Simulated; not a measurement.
# Geometry relaxation, with input and output: C$_{2}$H$_{10}$OSi (part 1 of 2)

- system: C$_{2}$H$_{10}$OSi
- method: RKS PBE0-D4/def2-TZVP

The geometry is a transition state displaced along its imaginary mode. The reaction was set up to form Si1–O7 and C2–H6 and to break Si1–C2 and H6–O7 (atoms counted from 1 in the order of the input); sticks are drawn by distance alone. Figures and captions count atoms from 1; the log counts them from 0 in places.

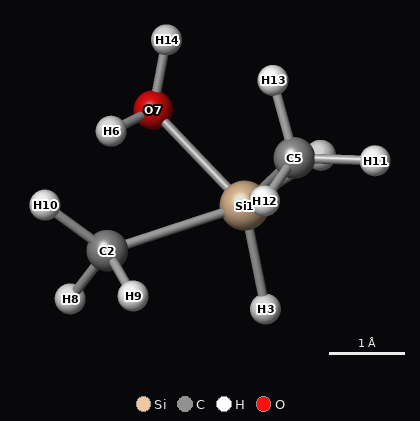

**Figure 1.** The input geometry (ball-and-stick view, seen at a tilt; atoms are numbered from 1 in the order of the input). Bond lengths as drawn: C–H 1.09 to 1.13 Å, C–Si 1.88 to 2.06 Å, H–O 0.88 to 0.97 Å, H–Si 1.48 to 1.56 Å and O–Si 1.98 Å.

### Input file
```yaml
crystal:
  periodic: [false, false, false]
  atoms:
    - {symbol: Si, position_ang: [-0.833811, 0.019076, 0.056824]}
    - {symbol: C, position_ang: [0.666504, -1.396658, 0.113425]}
    - {symbol: H, position_ang: [-1.785200, -1.046803, -0.330300]}
    - {symbol: H, position_ang: [-1.892984, 1.012533, 0.635316]}
    - {symbol: C, position_ang: [-0.102910, 1.123576, -1.272497]}
    - {symbol: H, position_ang: [0.672672, -0.140038, 1.477627]}
    - {symbol: O, position_ang: [0.011205, 0.326398, 1.817380]}
    - {symbol: H, position_ang: [0.349496, -2.301849, 0.647829]}
    - {symbol: H, position_ang: [0.693208, -1.613919, -0.957854]}
    - {symbol: H, position_ang: [1.751306, -1.279593, 0.403324]}
    - {symbol: H, position_ang: [-0.884325, 1.677612, -1.793634]}
    - {symbol: H, position_ang: [0.466982, 0.527685, -1.984316]}
    - {symbol: H, position_ang: [0.579072, 1.861834, -0.834151]}
    - {symbol: H, position_ang: [0.308785, 1.230145, 2.021026]}
basis:
  gaussian: {orbitals: def2-TZVP}
hamiltonian: {xc: pbe0, dispersion: d4}
relax: {f_tol: 0.005, max_steps: 200}
```

Command:
```bash
dft run in.yaml --threads 8 --pin off --events-out ev --progress --plain --max-ram 19148MiB
```

### The program's output
```
Functional definition: PBE0
  name "PBE0"
  cite "Adamo & Barone, J. Chem. Phys. 110, 6158 (1999) doi:10.1063/1.478522"
  cite "Perdew, Burke & Ernzerhof, Phys. Rev. Lett. 77, 3865 (1996) doi:10.1103/PhysRevLett.77.3865"
  parent pbe
  parameter a = 0.25
  parameter kappa = 0.804
  parameter beta = 0.06672455060314922
  exchange = (1 - a)*pbe_x(kappa = kappa, mu = beta*pi^2/3) + a*exact_x
  correlation = pbe_c(beta = beta)
1219 factors; their error is unknown
mean field evaluation 1: about -12141.9926 eV, gradient 7.6e1 eV
mean field evaluation 2: about -12136.1252 eV, gradient 8.8e1 eV
mean field evaluation 4: about -12153.8133 eV, gradient 3.8e0 eV
mean field evaluation 8: about -12153.8418 eV, gradient 5.7e-2 eV
mean field evaluation 16: about -12153.8655 eV, gradient 1.0e-4 eV
mean field -12153.86548381 eV, -446.6463183440 hartree, gradient 1.3e-5 eV, S^2 0.000000; 0 other end points of the search recorded, 0 dependent functions left out
the calculation of the forces begins
reference -12153.86551694 eV, -446.6463195618 hartree; 22, 22 occupied and 168, 168 virtual orbitals, 1219 factors
relax step   1: F+E_penalty+E_count = -12154.08092636 eV  Δ(F+E_penalty+E_count) = +0.000e0 eV  max|allowed force component| = 5.388e0 eV/Å  Δτ_max = 0.0000 Å  (28 SCF iters, accepted)
these checks for a lower state are left out or cut short: starts, cluster_reference, orbital_swaps, neighbouring_geometries, increment
1219 factors; their error is unknown
mean field -12154.44562207 eV, -446.6676380318 hartree, gradient 1.2e-5 eV, S^2 0.000000; 0 other end points of the search recorded, 0 dependent functions left out
[... from here on the field's lines of each further geometry are left out, up to the last ...]
relax step   2: F+E_penalty+E_count = -12154.65987788 eV  Δ(F+E_penalty+E_count) = -5.790e-1 eV  max|allowed force component| = 8.440e-1 eV/Å  Δτ_max = 0.1605 Å  (29 SCF iters, accepted)
relax step   3: F+E_penalty+E_count = -12154.93789838 eV  Δ(F+E_penalty+E_count) = -2.780e-1 eV  max|allowed force component| = 1.167e0 eV/Å  Δτ_max = 0.2000 Å  (29 SCF iters, accepted)
relax step   4: F+E_penalty+E_count = -12155.26969735 eV  Δ(F+E_penalty+E_count) = -3.318e-1 eV  max|allowed force component| = 1.118e0 eV/Å  Δτ_max = 0.1954 Å  (30 SCF iters, accepted)
relax step   5: F+E_penalty+E_count = -12155.64736382 eV  Δ(F+E_penalty+E_count) = -3.777e-1 eV  max|allowed force component| = 6.273e-1 eV/Å  Δτ_max = 0.1957 Å  (28 SCF iters, accepted)
relax step   6: F+E_penalty+E_count = -12155.89250471 eV  Δ(F+E_penalty+E_count) = -2.451e-1 eV  max|allowed force component| = 5.786e-1 eV/Å  Δτ_max = 0.1949 Å  (30 SCF iters, accepted)
relax step   7: F+E_penalty+E_count = -12156.02274065 eV  Δ(F+E_penalty+E_count) = -1.302e-1 eV  max|allowed force component| = 3.549e-1 eV/Å  Δτ_max = 0.1998 Å  (29 SCF iters, accepted)
relax step   8: F+E_penalty+E_count = -12156.07202240 eV  Δ(F+E_penalty+E_count) = -4.928e-2 eV  max|allowed force component| = 1.539e-1 eV/Å  Δτ_max = 0.2000 Å  (28 SCF iters, accepted)
relax step   9: F+E_penalty+E_count = -12156.09144933 eV  Δ(F+E_penalty+E_count) = -1.943e-2 eV  max|allowed force component| = 3.751e-1 eV/Å  Δτ_max = 0.1998 Å  (28 SCF iters, accepted)
relax step  10: F+E_penalty+E_count = -12156.08124162 eV  Δ(F+E_penalty+E_count) = +1.021e-2 eV  max|allowed force component| = 1.654e0 eV/Å  Δτ_max = 0.1953 Å  (29 SCF iters, rejected (line search))
relax step  11: F+E_penalty+E_count = -12156.10804626 eV  Δ(F+E_penalty+E_count) = -1.660e-2 eV  max|allowed force component| = 2.805e-1 eV/Å  Δτ_max = 0.0977 Å  (28 SCF iters, accepted)
relax step  12: F+E_penalty+E_count = -12156.11799869 eV  Δ(F+E_penalty+E_count) = -9.952e-3 eV  max|allowed force component| = 6.340e-1 eV/Å  Δτ_max = 0.0972 Å  (28 SCF iters, accepted)
relax step  13: F+E_penalty+E_count = -12156.14137709 eV  Δ(F+E_penalty+E_count) = -2.338e-2 eV  max|allowed force component| = 1.252e-1 eV/Å  Δτ_max = 0.1499 Å  (29 SCF iters, accepted)
relax step  14: F+E_penalty+E_count = -12156.15437501 eV  Δ(F+E_penalty+E_count) = -1.300e-2 eV  max|allowed force component| = 2.001e-1 eV/Å  Δτ_max = 0.2000 Å  (29 SCF iters, accepted)
relax step  15: F+E_penalty+E_count = -12156.06727499 eV  Δ(F+E_penalty+E_count) = +8.710e-2 eV  max|allowed force component| = 1.124e0 eV/Å  Δτ_max = 0.1720 Å  (35 SCF iters, rejected (line search))
relax step  16: F+E_penalty+E_count = -12156.16269163 eV  Δ(F+E_penalty+E_count) = -8.317e-3 eV  max|allowed force component| = 1.062e-1 eV/Å  Δτ_max = 0.0860 Å  (28 SCF iters, accepted)
relax step  17: F+E_penalty+E_count = -12156.16967551 eV  Δ(F+E_penalty+E_count) = -6.984e-3 eV  max|allowed force component| = 1.177e-1 eV/Å  Δτ_max = 0.1000 Å  (29 SCF iters, accepted)
relax step  18: F+E_penalty+E_count = -12156.17800713 eV  Δ(F+E_penalty+E_count) = -8.332e-3 eV  max|allowed force component| = 8.009e-2 eV/Å  Δτ_max = 0.1500 Å  (28 SCF iters, accepted)
relax step  19: F+E_penalty+E_count = -12156.18554623 eV  Δ(F+E_penalty+E_count) = -7.539e-3 eV  max|allowed force component| = 1.119e-1 eV/Å  Δτ_max = 0.1891 Å  (28 SCF iters, accepted)
relax step  20: F+E_penalty+E_count = -12156.18775924 eV  Δ(F+E_penalty+E_count) = -2.213e-3 eV  max|allowed force component| = 5.785e-2 eV/Å  Δτ_max = 0.0486 Å  (29 SCF iters, accepted)
relax step  21: F+E_penalty+E_count = -12156.13742956 eV  Δ(F+E_penalty+E_count) = +5.033e-2 eV  max|allowed force component| = 1.870e0 eV/Å  Δτ_max = 0.1950 Å  (29 SCF iters, rejected (line search))
relax step  22: F+E_penalty+E_count = -12156.19222922 eV  Δ(F+E_penalty+E_count) = -4.470e-3 eV  max|allowed force component| = 5.153e-2 eV/Å  Δτ_max = 0.0975 Å  (29 SCF iters, accepted)
relax step  23: F+E_penalty+E_count = -12156.19222185 eV  Δ(F+E_penalty+E_count) = +7.362e-6 eV  max|allowed force component| = 5.097e-1 eV/Å  Δτ_max = 0.0981 Å  (28 SCF iters, rejected (line search))
relax step  24: F+E_penalty+E_count = -12156.19419612 eV  Δ(F+E_penalty+E_count) = -1.967e-3 eV  max|allowed force component| = 5.629e-2 eV/Å  Δτ_max = 0.0490 Å  (29 SCF iters, accepted)
relax step  25: F+E_penalty+E_count = -12156.19632315 eV  Δ(F+E_penalty+E_count) = -2.127e-3 eV  max|allowed force component| = 1.230e-1 eV/Å  Δτ_max = 0.0491 Å  (29 SCF iters, accepted)
relax step  26: F+E_penalty+E_count = -12156.19848699 eV  Δ(F+E_penalty+E_count) = -2.164e-3 eV  max|allowed force component| = 2.217e-1 eV/Å  Δτ_max = 0.0737 Å  (29 SCF iters, accepted)
relax step  27: F+E_penalty+E_count = -12156.20060803 eV  Δ(F+E_penalty+E_count) = -2.121e-3 eV  max|allowed force component| = 2.838e-1 eV/Å  Δτ_max = 0.0875 Å  (29 SCF iters, accepted)
relax step  28: F+E_penalty+E_count = -12156.20349148 eV  Δ(F+E_penalty+E_count) = -2.883e-3 eV  max|allowed force component| = 3.437e-2 eV/Å  Δτ_max = 0.0581 Å  (29 SCF iters, accepted)
relax step  29: F+E_penalty+E_count = -12156.20333852 eV  Δ(F+E_penalty+E_count) = +1.530e-4 eV  max|allowed force component| = 4.240e-2 eV/Å  Δτ_max = 0.0067 Å  (31 SCF iters, rejected (line search))
relax step  30: F+E_penalty+E_count = -12156.20357679 eV  Δ(F+E_penalty+E_count) = -8.531e-5 eV  max|allowed force component| = 9.362e-3 eV/Å  Δτ_max = 0.0032 Å  (30 SCF iters, accepted)
relax step  31: F+E_penalty+E_count = -12156.20389336 eV  Δ(F+E_penalty+E_count) = -3.166e-4 eV  max|allowed force component| = 3.998e-2 eV/Å  Δτ_max = 0.0243 Å  (30 SCF iters, accepted)
relax step  32: F+E_penalty+E_count = -12156.19487576 eV  Δ(F+E_penalty+E_count) = +9.018e-3 eV  max|allowed force component| = 6.586e-1 eV/Å  Δτ_max = 0.1481 Å  (29 SCF iters, rejected (line search))
relax step  33: F+E_penalty+E_count = -12156.20397465 eV  Δ(F+E_penalty+E_count) = -8.129e-5 eV  max|allowed force component| = 3.917e-2 eV/Å  Δτ_max = 0.0045 Å  (31 SCF iters, accepted)
relax step  34: F+E_penalty+E_count = -12156.20363955 eV  Δ(F+E_penalty+E_count) = +3.351e-4 eV  max|allowed force component| = 1.831e-1 eV/Å  Δτ_max = 0.0731 Å  (29 SCF iters, rejected (line search))
relax step  35: F+E_penalty+E_count = -12156.20443475 eV  Δ(F+E_penalty+E_count) = -4.601e-4 eV  max|allowed force component| = 3.978e-3 eV/Å  Δτ_max = 0.0341 Å  (29 SCF iters, accepted)
relax step  36: F+E_penalty+E_count = -12156.20464221 eV  Δ(F+E_penalty+E_count) = -2.075e-4 eV  max|allowed force component| = 4.719e-2 eV/Å  Δτ_max = 0.0366 Å  (29 SCF iters, accepted)
relax step  37: F+E_penalty+E_count = -12156.20472761 eV  Δ(F+E_penalty+E_count) = -8.540e-5 eV  max|allowed force component| = 3.564e-2 eV/Å  Δτ_max = 0.0187 Å  (29 SCF iters, accepted)
relax step  38: F+E_penalty+E_count = -12156.20470480 eV  Δ(F+E_penalty+E_count) = +2.281e-5 eV  max|allowed force component| = 6.476e-2 eV/Å  Δτ_max = 0.0327 Å  (29 SCF iters, rejected (line search))
relax step  39: F+E_penalty+E_count = -12156.20479363 eV  Δ(F+E_penalty+E_count) = -6.602e-5 eV  max|allowed force component| = 2.638e-2 eV/Å  Δτ_max = 0.0159 Å  (29 SCF iters, accepted)
relax step  40: F+E_penalty+E_count = -12156.20463725 eV  Δ(F+E_penalty+E_count) = +1.564e-4 eV  max|allowed force component| = 1.324e-1 eV/Å  Δτ_max = 0.0395 Å  (28 SCF iters, rejected (line search))
relax step  41: F+E_penalty+E_count = -12156.20480540 eV  Δ(F+E_penalty+E_count) = -1.178e-5 eV  max|allowed force component| = 1.101e-2 eV/Å  Δτ_max = 0.0053 Å  (30 SCF iters, accepted)
relax step  42: F+E_penalty+E_count = -12156.20487068 eV  Δ(F+E_penalty+E_count) = -6.527e-5 eV  max|allowed force component| = 1.108e-2 eV/Å  Δτ_max = 0.0197 Å  (29 SCF iters, accepted)
relax step  43: F+E_penalty+E_count = -12156.20491192 eV  Δ(F+E_penalty+E_count) = -4.124e-5 eV  max|allowed force component| = 6.668e-2 eV/Å  Δτ_max = 0.0309 Å  (29 SCF iters, accepted)
relax step  44: F+E_penalty+E_count = -12156.20501557 eV  Δ(F+E_penalty+E_count) = -1.036e-4 eV  max|allowed force component| = 2.609e-2 eV/Å  Δτ_max = 0.0079 Å  (30 SCF iters, accepted)
relax step  45: F+E_penalty+E_count = -12156.20510613 eV  Δ(F+E_penalty+E_count) = -9.057e-5 eV  max|allowed force component| = 2.459e-3 eV/Å  Δτ_max = 0.0222 Å  (30 SCF iters, accepted)
relax step  46: F+E_penalty+E_count = -12156.20004336 eV  Δ(F+E_penalty+E_count) = +5.063e-3 eV  max|allowed force component| = 5.966e-1 eV/Å  Δτ_max = 0.1059 Å  (27 SCF iters, rejected (line search))
relax step  47: F+E_penalty+E_count = -12156.20493793 eV  Δ(F+E_penalty+E_count) = +1.682e-4 eV  max|allowed force component| = 1.446e-1 eV/Å  Δτ_max = 0.0517 Å  (29 SCF iters, rejected (line search))
relax step  48: F+E_penalty+E_count = -12156.20517614 eV  Δ(F+E_penalty+E_count) = -7.001e-5 eV  max|allowed force component| = 3.478e-2 eV/Å  Δτ_max = 0.0252 Å  (30 SCF iters, accepted)
relax step  49: F+E_penalty+E_count = -12156.20516074 eV  Δ(F+E_penalty+E_count) = +1.540e-5 eV  max|allowed force component| = 9.819e-2 eV/Å  Δτ_max = 0.0398 Å  (29 SCF iters, rejected (line search))
relax step  50: F+E_penalty+E_count = -12156.20526907 eV  Δ(F+E_penalty+E_count) = -9.292e-5 eV  max|allowed force component| = 1.121e-2 eV/Å  Δτ_max = 0.0193 Å  (30 SCF iters, accepted)
relax step  51: F+E_penalty+E_count = -12156.20534749 eV  Δ(F+E_penalty+E_count) = -7.842e-5 eV  max|allowed force component| = 3.326e-2 eV/Å  Δτ_max = 0.0264 Å  (30 SCF iters, accepted)
relax step  52: F+E_penalty+E_count = -12156.20535020 eV  Δ(F+E_penalty+E_count) = -2.719e-6 eV  max|allowed force component| = 9.952e-2 eV/Å  Δτ_max = 0.0391 Å  (28 SCF iters, accepted)
relax step  53: F+E_penalty+E_count = -12156.20548940 eV  Δ(F+E_penalty+E_count) = -1.392e-4 eV  max|allowed force component| = 4.167e-2 eV/Å  Δτ_max = 0.0167 Å  (29 SCF iters, accepted)
relax step  54: F+E_penalty+E_count = -12156.20559636 eV  Δ(F+E_penalty+E_count) = -1.070e-4 eV  max|allowed force component| = 6.656e-3 eV/Å  Δτ_max = 0.0212 Å  (29 SCF iters, accepted)
relax step  55: F+E_penalty+E_count = -12156.20563204 eV  Δ(F+E_penalty+E_count) = -3.568e-5 eV  max|allowed force component| = 2.808e-2 eV/Å  Δτ_max = 0.0332 Å  (29 SCF iters, accepted)
relax step  56: F+E_penalty+E_count = -12156.20564204 eV  Δ(F+E_penalty+E_count) = -1.000e-5 eV  max|allowed force component| = 8.120e-2 eV/Å  Δτ_max = 0.0342 Å  (29 SCF iters, accepted)
relax step  57: F+E_penalty+E_count = -12156.20572651 eV  Δ(F+E_penalty+E_count) = -8.447e-5 eV  max|allowed force component| = 1.454e-2 eV/Å  Δτ_max = 0.0045 Å  (30 SCF iters, accepted)
relax step  58: F+E_penalty+E_count = -12156.20575439 eV  Δ(F+E_penalty+E_count) = -2.788e-5 eV  max|allowed force component| = 2.350e-3 eV/Å  Δτ_max = 0.0107 Å  (30 SCF iters, accepted)
relax step  59: F+E_penalty+E_count = -12156.20577114 eV  Δ(F+E_penalty+E_count) = -1.675e-5 eV  max|allowed force component| = 1.552e-2 eV/Å  Δτ_max = 0.0191 Å  (30 SCF iters, accepted)
relax step  60: F+E_penalty+E_count = -12156.20577192 eV  Δ(F+E_penalty+E_count) = -7.748e-7 eV  max|allowed force component| = 3.566e-2 eV/Å  Δτ_max = 0.0271 Å  (30 SCF iters, accepted)
relax step  61: F+E_penalty+E_count = -12156.20577918 eV  Δ(F+E_penalty+E_count) = -7.262e-6 eV  max|allowed force component| = 2.178e-2 eV/Å  Δτ_max = 0.0075 Å  (30 SCF iters, accepted)
the calculation of the forces begins
reference -12156.01445867 eV, -446.7252917136 hartree; 22, 22 occupied and 168, 168 virtual orbitals, 1219 factors
relax step  62: F+E_penalty+E_count = -12156.20579484 eV  Δ(F+E_penalty+E_count) = -1.566e-5 eV  max|allowed force component| = 1.446e-3 eV/Å  Δτ_max = 0.0038 Å  (30 SCF iters, accepted)
1219 factors; their error is unknown
mean field evaluation 448: about -12155.9895 eV, gradient 1.3e-4 eV
```

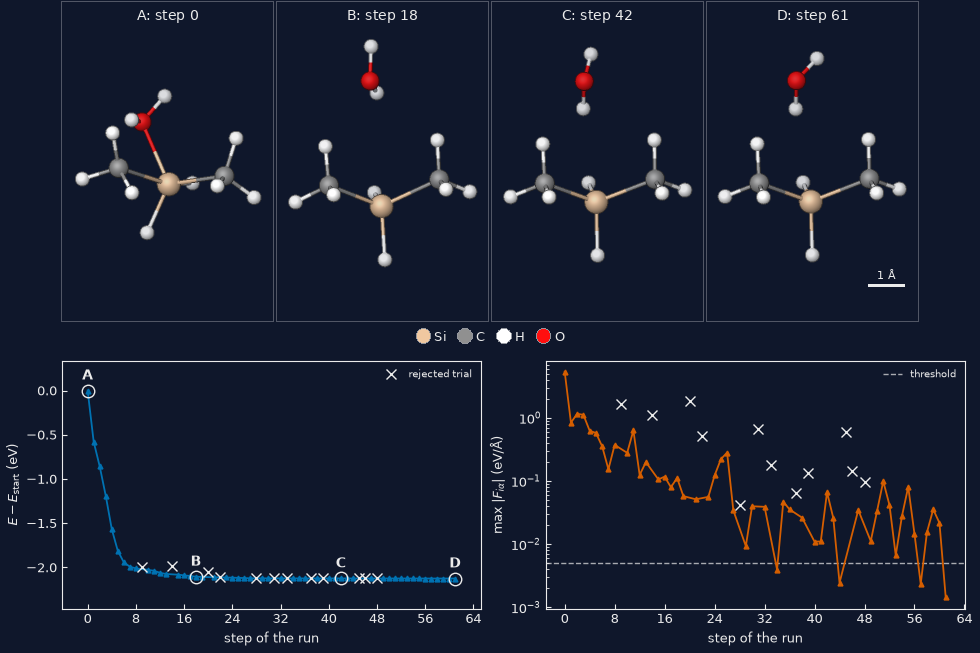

**Figure 2.** Frames of the relaxation (ball-and-stick view, seen at a tilt) above the curves, on which the letters mark them (the first geometry is step 0 here and step 1 in the log).

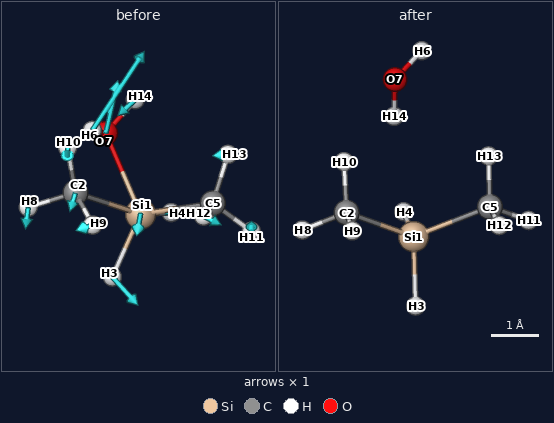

**Figure 3.** Before (left) and after (right) the relaxation, at one scale (ball-and-stick view, seen at a tilt). The teal arrows give the displacements, at true length. The energy falls by 2.125 eV in 61 geometry steps. Largest force component: 5.4 eV/Å at the start, 0.0014 eV/Å at the end. The line search rejected the trial steps at points 9, 14, 20, 22, 28, 31, 33, 37 and more (counted from 0) and went back. The atom that moves furthest after the best rigid fit is H6 (2.27 Å). By element the largest moves are H 2.27 Å, O 1.22 Å, Si 0.63 Å, C 0.44 Å. Among the contacts that change: Si1–O7 1.977 → 3.459 Å, Si1–C2 2.064 → 1.867 Å, H6–O7 0.878 → 0.960 Å, Si1–H4 1.563 → 1.500 Å. Bonds break: Si1–O7 (1.98 → 3.46 Å). Among the angles that change: C2–Si1–H4 156.7° → 109.1°, C2–Si1–H3 88.9° → 110.4°, Si1–C2–H10 129.4° → 110.0°. (Atoms are counted from 1 in the order of the input.)

```
mean field -12156.01442479 eV, -446.7252904685 hartree, gradient 1.7e-5 eV, S^2 0.000000; 1 other end points of the search recorded, 0 dependent functions left out
the calculation of the forces begins
reference -12156.01445867 eV, -446.7252917136 hartree; 22, 22 occupied and 168, 168 virtual orbitals, 1219 factors
Total energy: -12156.20582872 eV, -446.7323244332 hartree
Atom 0 at    -0.909728    -0.311473    -0.418769 Å, force     0.001117     0.001076    -0.001446 eV/Å
Atom 1 at     0.273782    -1.719031    -0.095583 Å, force    -0.000275    -0.000387     0.000853 eV/Å
Atom 2 at    -2.090393    -0.791875    -1.192861 Å, force     0.000219     0.000157     0.000009 eV/Å
Atom 3 at    -1.450325     0.185671     0.888885 Å, force     0.000208    -0.000173     0.000341 eV/Å
Atom 4 at    -0.085143     1.106429    -1.313922 Å, force     0.000515    -0.000078     0.000585 eV/Å
Atom 5 at     1.197453     1.752985     2.501726 Å, force    -0.000178     0.000266    -0.000131 eV/Å
Atom 6 at     1.091398     0.868631     2.144571 Å, force     0.000107    -0.000264    -0.000427 eV/Å
Atom 7 at    -0.219650    -2.537706     0.432999 Å, force     0.000222    -0.000903    -0.000139 eV/Å
Atom 8 at     0.670496    -2.114054    -1.034291 Å, force    -0.000434     0.000120    -0.000052 eV/Å
Atom 9 at     1.111759    -1.371247     0.513287 Å, force     0.000159     0.000282     0.000136 eV/Å
Atom 10 at    -0.781177     1.931752    -1.479925 Å, force     0.000347     0.000351    -0.000220 eV/Å
Atom 11 at     0.293162     0.783212    -2.286993 Å, force    -0.000960    -0.000427    -0.000477 eV/Å
Atom 12 at     0.757528     1.475595    -0.724500 Å, force    -0.000875    -0.000140     0.000815 eV/Å
Atom 13 at     0.140838     0.741112     2.065376 Å, force    -0.000171     0.000120     0.000152 eV/Å
Dipole moment:    -0.076396     0.254470     0.025602 e Å
```

A run of the PBE0-D4/def2-TZVP calculation behind this (14 atoms in its input) took 80 s on 8 threads of Arm Neoverse V2. The host was shared, so the time is rough. The program was a development build.
